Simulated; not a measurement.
# ε₂ of Mg₂Ge by LDA, r²SCAN and PBE

Mg₂Ge in the cubic space group Fm3̄m, with a = 6.378 Å. The same cell was run with LDA, r²SCAN and PBE on 11 × 11 × 11 k-points, for independent particles. The plot shows ε₂.

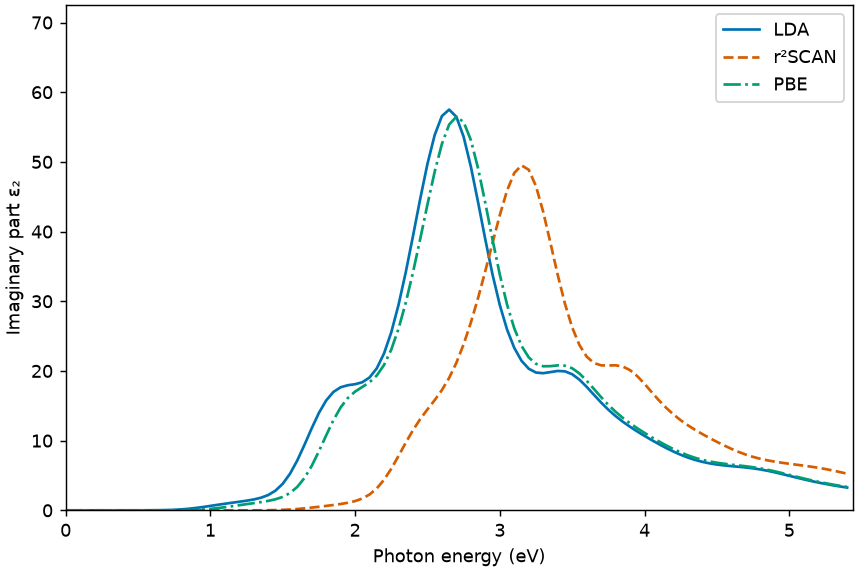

```
functional  smallest vertical gap (eV)     ε∞  one peak of ε₂ (eV)
       LDA                        0.91  18.54                  2.6
    r²SCAN                        1.64  13.52                  3.2
       PBE                        1.06  17.61                  2.7
```

r²SCAN opens the widest vertical gap, 1.64 eV, 0.73 eV more than LDA, and has the lowest ε∞. Moved up by 0.50 eV, the curve of LDA stays within 14 % of the tallest peak from that of r²SCAN. Small bumps can be left over from the k-mesh. Local fields are left out. With LDA the smallest gap of all, 0.14 eV on the mesh, is indirect; the weak absorption that sets in there needs phonons and is missing here. All of these functionals as a rule give too small a gap.

Unless a measurement is named, the values are calculated.

What the underlying runs cost (SCF and optical response, Mg2Ge, 3 atoms, k-mesh 8×8×8, dense mesh 11×11×11), all on 2 threads of Intel Xeon 6975P-C (Granite Rapids), shared host:

| level | cutoff | wall time |
| --- | --- | --- |
| PBE | 420 eV | 20 s |
| LDA | 420 eV | 19 s |
| r2SCAN | 500 eV | 35 s |
